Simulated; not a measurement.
# MnO seen along its three axes

Manganosite (MnO), trigonal, space group R3̄m (No. 166); a = 3.145 Å and c = 7.270 Å. Cell and atoms were relaxed with PBEsol.

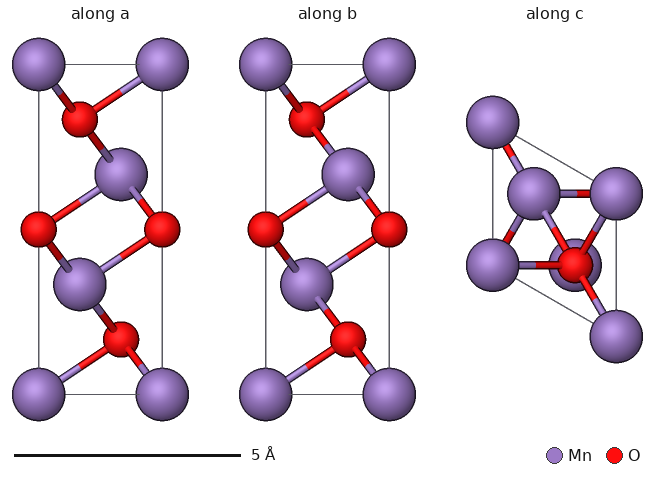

Down c the outline of the cell is a rhombus with angles of 60° and 120°, 3.14 Å on a side. The other two views show the cell's height c = 7.27 Å.

Atoms that lie behind one another merge in such a view: the 16 balls drawn show at 10 places down a, 10 places down b and 6 places down c.

Measured cost: 45 s on 4 threads of Arm Neoverse V1, shared host (cell relaxation, PBEsol, spin-polarised, MnO, 4 atoms, k-mesh 12×12×12, cutoff 420 eV).
